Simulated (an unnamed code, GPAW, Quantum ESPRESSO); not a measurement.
# Monolayer HgI2: surface electronic structure, part 3 of 8

Wanted: the bands by layer, the work function or ionisation potential, and valence spectra of monolayer HgI2. Spin–orbit coupling is left out of the bands unless a step names it.

unnamed code, Quantum ESPRESSO 7.5 and GPAW 26.7.0; DFT, LDA, plane-wave PAW, default files, scalar-relativistic (the session's first sound run).

So far, gap on the k-mesh (eV): step 2 (the crystal that the slab is cut from) 1.89.

## 4. Bands by layer

The main run: bands along the zone's path, the projected DOS and the planar potential.

File input.yaml:

```yaml
crystal:
  lattice:
    - [4.1156371563, 0.1911561297, 0.0]
    - [1.902785828, 3.6543694341, 0.0]
    - [0.0, 0.0, 18.7046551]
  atoms:
    - { symbol: I, position: [0.6723043492, 0.6723043492, 0.5926427811] }
    - { symbol: Hg, position: [0.3413012004, 0.3413012004, 0.500012683] }
    - { symbol: I, position: [0.0102944504, 0.0102944504, 0.4073818069] }
kpoints:
  mp_grid: { grid: [8, 8, 1] }
scf:
  occupations: { method: fermi_dirac, width: 0.02 }
  n_extra_bands: 8
hamiltonian:
  xc: lda
  pseudopotentials: { kind: paw }
output:
  forces: true
  write_potential: true
  volumetric_format: []
  efg: { contact_densities: true }
  dos:
    projected: true
    de: 0.05
    e_range: [-30, 12]
    method: { smearing: { sigma: 0.12, scheme: gaussian } }
  eigenstates:
    kpoints:
      - [0.5, 0.0, 0.0]
      - [0.45833333, 0.0, 0.0]
      - [0.41666667, 0.0, 0.0]
      - [0.375, 0.0, 0.0]
      - [0.33333333, 0.0, 0.0]
      - [0.29166667, 0.0, 0.0]
      # [... 38 more points ...]
      - [0.04545455, -0.04545455, 0.0]
      - [0.02272727, -0.02272727, 0.0]
    e_range: [-8.0, 6.0]
    unfold:
      supercell_matrix: [[1, 0, 0], [0, 1, 0], [0, 0, 1]]
      layers:
        axis: 3
        edges: [0.193531, 0.43054, 0.467935, 0.53209, 0.569467, 0.806493]
```

The run is started by

```sh
$ dft run input.yaml --threads 8 --pin off --max-ram 14336MiB --backend cpu --events-out ev --progress --plain --runs-dir out
```

Numbers of over 12 decimals in the logs are rounded to 6 here.

Log:

```text
Warning: the atoms were moved onto the symmetric positions of the space group found under crystal.symmetry.tolerance 1.0e-5 (fractional; no operation is sought that the atoms, as they stand in a round, miss by more than twice it, and no atom is moved by as much as it), and the run uses the moved positions. Before a round's move an operation carried an atom to 1.97e-5 Å from where it should land, the largest such dist [...]
[...]
Crystal: 3 atoms, lattice volume = 274.516 Å³
Basis set: ecut = 420 eV, 5315 PW (Γ)
Bands: 35, of which v1, the nominal top of the filled ones, is band 27 counted from 1 (26 counted from 0)
Symmetry: 4 space group operations
[...]
k-points: 21 of 64
[...]
SCF iter   1: F=—  HF=-28234.668434 eV  |F-HF|=—  |Δ(HF+E_count)|=         —  Δρ=3.14e-3  dr2=1.19e-2  ethr=1.77e-3  ⟨swp⟩=11.7  Hψ=4155  notcnv=0  defer=3
[...]
SCF iter   7: F=-28234.665945 eV  HF=-28234.665945 eV  |F-HF|=4.60e-9  |Δ(HF+E_count)|=   5.58e-8  Δρ=1.27e-6  dr2=1.11e-8  ethr=1.85e-10  ⟨swp⟩=18.3  Hψ=5605  notcnv=0
SCF 1 converged in 7 iterations: F = -28234.665945 eV  dr2 = 1.11e-8
[...]
NSCF: frozen V_eff on 46 k-points
[...]
SCF converged after 7 iterations
Free energy (F): -28234.665945 eV
[...]
Internal energy: -28234.665945 eV  (E = F + TS)
E sigma→0 (E₀):  -28234.665945 eV
Fermi energy:    -0.357898 eV
[...]
--- Forces (eV/Å), atoms counted from 1 ---
  atom   1  I      0.00601456     0.00384306     0.09804960
  atom   2  Hg     0.00000000     0.00000000    -0.00000000
  atom   3  I     -0.00601456    -0.00384306    -0.09804960
  max |Σ_I F_I| component: 0.00e0 eV/Å
[...]
atom   1  I  V_zz =    +2.326808   η = 0.3366   by run symmetry: allowed
            electrostatic potential = -8879.776870 V   contact ρ = 1597670.816143 e/Å³
  atom   2  Hg V_zz =    -1.901996   η = 0.6305   by run symmetry: allowed
            electrostatic potential = -16778.696241 V   contact ρ = 14075190.559792 e/Å³
  atom   3  I  V_zz =    +2.326808   η = 0.3366   by run symmetry: allowed
            electrostatic potential = -8879.776870 V   contact ρ = 1597670.816143 e/Å³
--- Band table (eV; the first three rows and the last of 21) ---
  k-point 0: bands = [... 23 lower, -1.6759, -1.6209, -0.9491, -0.9442, 0.9398, 3.1262, 4.5924, 4.5950, ... 4 higher]
  k-point 1: bands = [... 23 lower, -2.2646, -1.8294, -1.5528, -1.0200, 1.3197, 3.7257, 4.3194, 4.7074, ... 4 higher]
  k-point 2: bands = [... 23 lower, -2.6878, -2.2398, -1.9616, -1.1437, 1.1760, 3.7297, 4.8548, 5.1095, ... 4 higher]
  k-point 20: bands = [... 23 lower, -3.1980, -2.7650, -1.5863, -1.2550, 0.2396, 3.5897, 4.6762, 5.1270, ... 4 higher]
```

It took 7.8 s on 8 threads of Arm Neoverse N1, shared host; peak memory 0.95 GiB.

Numbers from this step:

| Quantity | Value |
| --- | --- |
| free energy | -28234.6659 eV |
| Fermi energy | -0.3579 eV |
| symmetry operations | 4 |
| gap on the k-mesh | 1.181 eV |
| share of occupied states in no projected shell | 0.0099 of the occupied states in the window |
| ionisation potential, upper face | 5.943 eV |
| upper vacuum level less the lowest empty level (Kohn–Sham affinity) | 4.763 eV |
| ionisation potential, lower face | 5.943 eV |

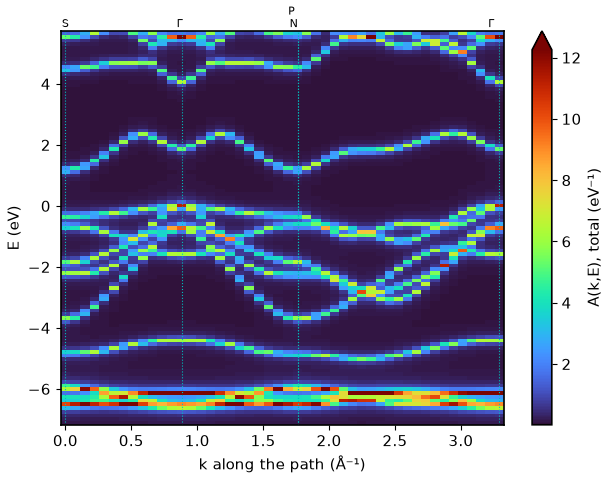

A(k,E), total over k along the path and E. Zero: valence-band maximum.

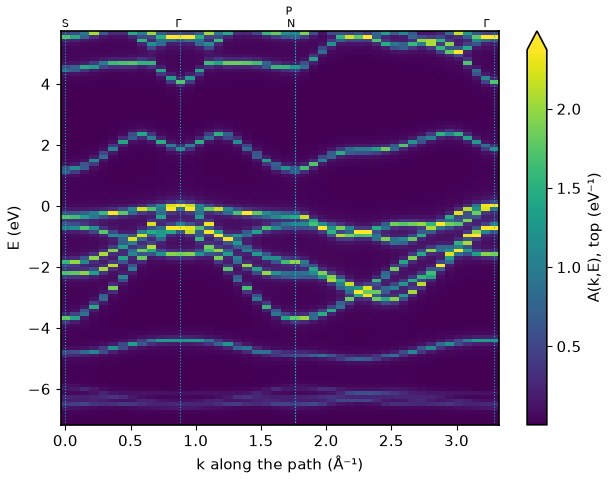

A(k,E), top over k along the path and E. Zero: valence-band maximum.

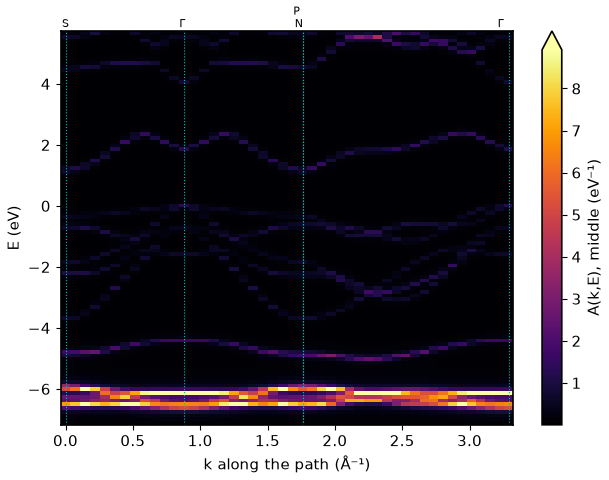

A(k,E), middle over k along the path and E. Zero: valence-band maximum.

Peaks of A(k,E) at the labelled points: for each region the eleven nearest the zero at most, each over 6 % of that point's highest, and the highest may be left out; weight and spread sum the levels within three half widths or 0.3 eV, so near peaks share levels. Peaks of the spectral function, the first 40 of 117 rows:

```tsv
point	weight on	E (eV)	A (1/eV)	weight near the peak	rms spread of levels (eV)
S	total	-5.95	12.36	2	0.011
S	total	-4.81	6.189	1	0
S	total	-3.69	6.342	1	0
S	total	-2.21	6.515	1	0
S	total	-1.85	6.516	1	0
S	total	-0.67	6.519	1	0
S	total	-0.31	6.392	1	0
S	total	1.19	6.305	1	0
S	total	4.49	6.288	1	0
S	total	5.57	6.329	1	0
S	top	-5.93	0.264	0.041	0.005
S	top	-4.81	0.883	0.143	0
S	top	-3.69	1.985	0.314	0
S	top	-2.21	1.917	0.294	0
S	top	-1.85	2.049	0.315	0
S	top	-0.67	1.855	0.283	0
S	top	-0.31	2.358	0.371	0
S	top	1.19	1.638	0.26	0
S	top	4.49	1.737	0.276	0
S	top	5.57	2.103	0.333	0
S	middle	-5.95	9.755	1.584	0.011
S	middle	-4.81	2.93	0.473	0
S	middle	-3.69	0.762	0.118	0
S	middle	-2.21	1.111	0.171	0
S	middle	-1.85	0.691	0.104	0
S	middle	-0.67	1.16	0.179	0
S	middle	-0.31	0.627	0.096	0
S	middle	1.19	1.556	0.247	0
S	middle	4.49	1.04	0.165	0
S	middle	5.57	0.866	0.136	0
Γ	total	-6.57	13.23	3	0.05
Γ	total	-6.47	9.27	3	0.05
Γ	total	-6.13	12.81	2	0.001
Γ	total	-4.39	6.364	1	0
Γ	total	-1.59	6.421	1	0
Γ	total	-0.71	9.839	2	0.028
Γ	total	0.01	12.41	2	0.002
Γ	total	1.89	6.376	1	0
Γ	total	4.07	6.354	1	0
Γ	total	5.55	12.5	2	0.001
```

The DOS has structure finer than the step of the table below, so its rows give means over 2 eV, whole bins alone (the curve runs from -14.7 to 6.91 eV). Peaks (eV: height): total -12.1: 10.7, -6.2: 16.2, -0.6: 6.69, 6.8: 7.10; I 5p -2.8: 2.21, -2.2: 4.88, -1.7: 3.62, -0.6: 6.12; Hg 5d -6.2: 15.2; I 5s -12.1: 10.2; Hg 6s -4.8: 1.80, 1.5: 0.955, 2.0: 1.12.

* holds the states left over by the projection beside any projected weight of its own. DOS against E, zero at the valence-band maximum; means over each step; values in states/eV/cell:

```tsv
E (eV)	total	I 5p	Hg 5d	I 5s	Hg 6s	Hg 6p*
-12	2.00	0.0154	0.0482	1.86	0.0655	8.9e-4
-10	0	0	0	0	0	0
-8	0	0	0	0	0	0
-6	5.07	0.330	4.61	0.0463	0.0727	0.0102
-4	1.42	0.852	0.122	0.0582	0.364	0.0234
-2	2.60	2.43	0.0713	0.00762	0.00892	0.0826
0	1.91	1.75	0.133	0.00247	0.00575	0.0162
2	0.998	0.484	0.00370	0.0142	0.439	0.0569
4	0.468	0.0128	8.6e-5	9.3e-4	0.00716	0.447
```

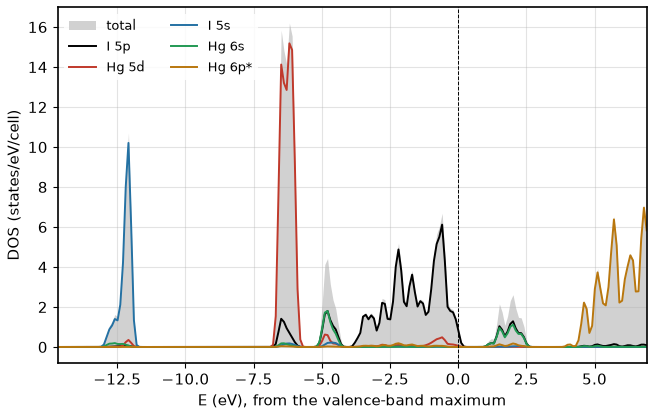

DOS, plotted against E.

Sums over each group's atoms; a table of it gives point samples, which can step over narrow peaks. The DOS of the group by E, zero at the valence-band maximum; values in states/eV:

```tsv
E (eV)	layer 2: Hg 5d	layer 1: I 5p	layer 3: I 5p	layer 1: I 5s	layer 3: I 5s	layer 2: Hg 6s
-14	0	0	0	0	0	0
-12	0.230	0.0170	0.0170	3.34	3.34	0.0395
-10	0	0	0	0	0	0
-8	0	0	0	0	0	0
-6	10.0	0.146	0.146	0.0536	0.0536	0.0374
-4	3.6e-5	0.0124	0.0124	6.5e-5	6.5e-5	8.2e-5
-2	0.0661	1.47	1.47	0.00370	0.00370	0.0140
0	0.0629	0.449	0.449	0	0	4.1e-6
2	0.00660	0.569	0.569	0.0146	0.0146	1.00
4	0	1.4e-4	1.4e-4	8.8e-5	8.8e-5	0
6	9.6e-4	0.0196	0.0196	4.4e-4	4.4e-4	0.00523
```

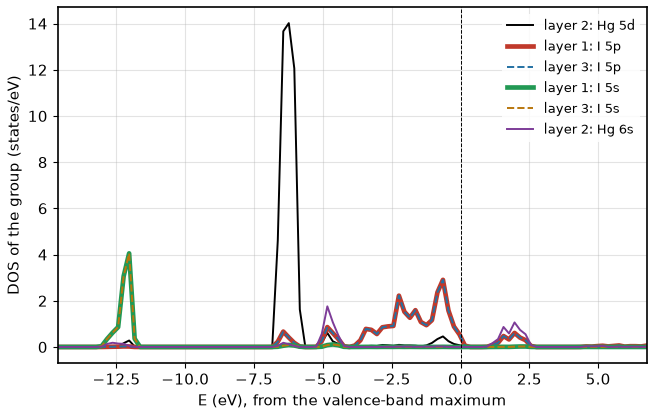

DOS of the group against E.

This run's widths, added to any smearing of the DOS itself: Gaussian 0.2 eV, Lorentzian 0.2 eV. Table of intensity by binding energy, zero at the valence-band maximum; values in % of the maximum within 13 eV:

```tsv
binding energy (eV)	21.2 eV	150 eV	1486.7 eV	5414.7 eV
0	9.55	5.34	3.13	3.61
2	26.0	14.0	7.69	9.13
4	2.85	2.05	1.40	1.61
6	68.7	69.4	69.8	69.7
8	1.04	1.06	0.996	1.02
10	0.245	0.454	0.296	0.353
12	-	40.0	14.8	23.9
14	-	0.419	0.184	0.270
```

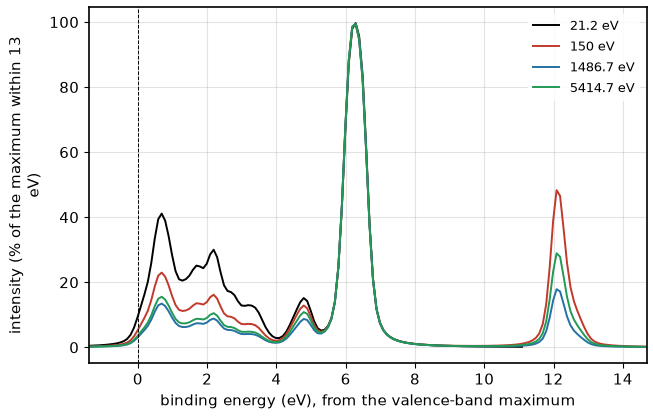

Intensity against binding energy.

Maxima picked by a test of local sharpness, so broad peaks and shoulders can be missing; peaks within 0.45 eV of a curve's cut are left out. Valence peaks, by row:

```tsv
photon energy (eV)	binding energy (eV)	height (% of the maximum within 13 eV)	main shell	its share (%)
21.2	6.264	100	Hg 5d	93.36
21.2	4.814	15.24	I 5p	67.96
21.2	2.164	30.09	I 5p	96.79
21.2	1.714	25.26	I 5p	96.83
21.2	0.6637	41.22	I 5p	92.88
150	12.11	49.37	I 5s	96.27
150	6.264	100	Hg 5d	95.27
150	4.814	12.9	I 5p	41.91
150	2.164	16.22	I 5p	93.71
150	1.714	13.62	I 5p	93.74
150	0.6637	23.05	I 5p	86.71
1487	12.11	18.25	I 5s	90.45
1487	6.264	100	Hg 5d	97.71
1487	4.814	8.826	Hg 5d	50.37
1487	2.164	8.867	I 5p	89.47
1487	0.6637	13.49	I 5p	77.3
5415	12.11	29.54	I 5s	93.78
5415	6.264	100	Hg 5d	96.96
5415	4.814	10.92	Hg 5d	40.39
5415	2.164	10.52	I 5p	90.39
5415	0.6637	15.6	I 5p	80.17
```

From the valence-band maximum. The planar mean, electrostatic potential by z:

```tsv
z (Å)	planar mean, electrostatic potential (eV)
0	5.94
1	5.94
2	5.94
3	5.94
4	5.94
5	5.92
6	5.48
7	-0.190
8	-1.56
9	-5.01
10	-3.00
11	-0.703
12	2.22
13	5.75
14	5.93
15	5.94
16	5.94
17	5.94
18	5.94
```

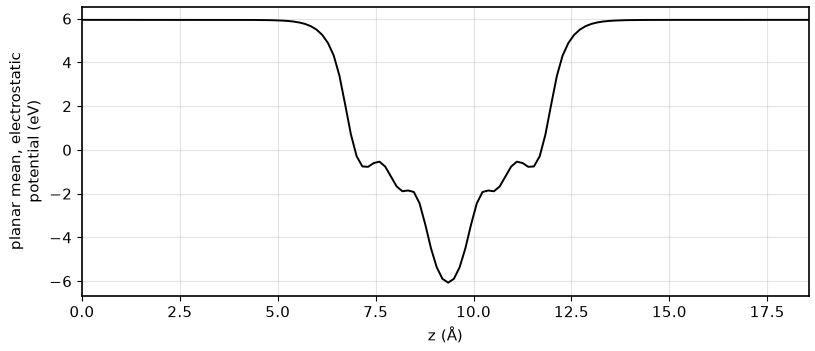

Planar mean, electrostatic potential against z.

Sums over each group's atoms; left-over states aren't shared out by site. Site centres, by row:

```tsv
group	element	shell	occupied states	centre of occupied part (eV)	centre up to the window's top (eV)
layer 1	I	5s	1.981	-11.79	-11.67
layer 1	I	5p	5.378	-2.129	-1.681
layer 2	Hg	6s	1.033	-5.787	-2.114
layer 2	Hg	5d	9.976	-6.073	-6.063
layer 3	I	5s	1.981	-11.79	-11.67
layer 3	I	5p	5.378	-2.129	-1.681
```

Window up to 6.9 eV. Shell moments, by row:

```tsv
element	shell	occupied states an atom	centre of occupied part (eV)	rms width of occupied part (eV)	centre up to the window's top (eV)	rms width up to the window's top (eV)
I	5s	1.981	-11.79	1.726	-11.67	2.156
I	5p	5.378	-2.129	1.697	-1.681	2.166
Hg	6s	1.033	-5.787	2.681	-2.114	4.388
Hg	6p*	0.2665	-2.581	1.636	5.658	1.674
Hg	5d	9.976	-6.073	1.239	-6.063	1.274
```

The spectra weight each projected shell by its atomic cross section (Dirac–Hartree–Slater) and angular factor, for linear light with the analyser at 54.7° from the polarisation. Broadening, on top of any smearing of the DOS itself: a Gaussian of 0.2 eV and a Lorentzian of 0.2 eV plus 0 times the binding energy (full widths), Fermi edge at 77 K. Each atom is damped by exp[−depth/(λ cos θ)], θ = 60° from the normal, λ from the universal curve. Curves are cut 10 eV under the photon energy, above any shell that the free atom's threshold puts out of reach, or at the lower edge of the window: 11.1 eV at 21.2 eV, 14.7 eV at 150 eV, 14.7 eV at 1486.7 eV and 14.7 eV at 5414.7 eV. A star in tables and legends marks shells that hold the states left over by the projection (1.0 % of the filled ones), a stand-in for orbitals that the files don't project on. Dipole terms alone, which is rough above 3 keV; no background, satellites or final-state effects.

How the area divides among the shells (%):

```tsv
shell	21.2 eV	150 eV	1486.7 eV	5414.7 eV
I 5s	0.0	20.2	9.5	14.4
I 5p	52.8	28.7	20.2	21.9
Hg 6s	0.3	1.1	0.8	1.6
Hg 5d	46.8	50.0	69.4	62.0
```

Regions along c: top from 10.7 to 15.1 Å, middle from 8.8 to 10.0 Å.

States with weight above 0.08 nearest the zero at S of the zone, within the window kept, -6.6 to 5.7 eV (levels that the program groups as degenerate share a row):

```tsv
E (eV)	weight, total	weight, top	weight, middle
-5.94	1.00	0.04	0.68
-4.82	1.00	0.14	0.47
-3.69	1.00	0.31	0.12
-2.21	1.00	0.29	0.17
-1.85	1.00	0.32	0.10
-0.67	1.00	0.28	0.18
-0.32	1.00	0.37	0.10
1.18	1.00	0.26	0.25
4.49	1.00	0.28	0.17
5.57	1.00	0.33	0.14
```

States with weight above 0.08 nearest the zero at Γ of the zone, within the window kept, -6.6 to 5.7 eV (levels that the program groups as degenerate share a row):

```tsv
E (eV)	weight, total	weight, top	weight, middle
-4.40	1.00	0.21	0.25
-1.59	1.00	0.30	0.10
-0.73	1.00	0.36	0.05
-0.68	1.00	0.36	0.04
-0.01	1.00	0.36	0.11
0.00	1.00	0.36	0.11
1.88	1.00	0.23	0.23
4.07	1.00	0.27	0.12
5.54	1.00	0.36	0.04
5.54	1.00	0.26	0.04
```

States with weight above 0.08 nearest the zero at N of the zone, within the window kept, -6.6 to 5.7 eV (levels that the program groups as degenerate share a row):

```tsv
E (eV)	weight, total	weight, top	weight, middle
-5.95	1.00	0.04	0.68
-4.86	1.00	0.14	0.48
-3.69	1.00	0.32	0.12
-2.25	1.00	0.29	0.17
-1.82	1.00	0.32	0.10
-0.64	1.00	0.28	0.18
-0.31	1.00	0.37	0.09
1.18	1.00	0.26	0.24
4.53	1.00	0.28	0.16
5.62	1.00	0.34	0.13
```

States with weight above 0.08 nearest the zero at P of the zone, within the window kept, -6.6 to 5.7 eV (levels that the program groups as degenerate share a row):

```tsv
E (eV)	weight, total	weight, top	weight, middle
-5.95	1.00	0.04	0.68
-4.86	1.00	0.14	0.48
-3.69	1.00	0.32	0.12
-2.25	1.00	0.29	0.17
-1.82	1.00	0.32	0.10
-0.64	1.00	0.28	0.18
-0.31	1.00	0.37	0.09
1.18	1.00	0.26	0.24
4.53	1.00	0.28	0.16
5.62	1.00	0.34	0.13
```

The largest force component on a free atom is 0.098 eV/Å. The relaxation held a dispersion term that this run leaves out, so the two needn't agree; the term doesn't enter the levels.

(Continued in part 4 of 8.)

[Logs are printed without paths, hosts, clocks, repeated set-up lines and the standing remarks that a program may print on its own settings, such as how far it seeks lower states.]

[Hosts, paths, dates, database ids (printed as entryN), source tags and the programs' standing remarks are cut or masked in the printed files.]

[Maps of the electrostatic potential energy from the unnamed code leave out the sawtooth potential of an applied field or a dipole correction, so their vacuum need not be flat; work functions include it.]
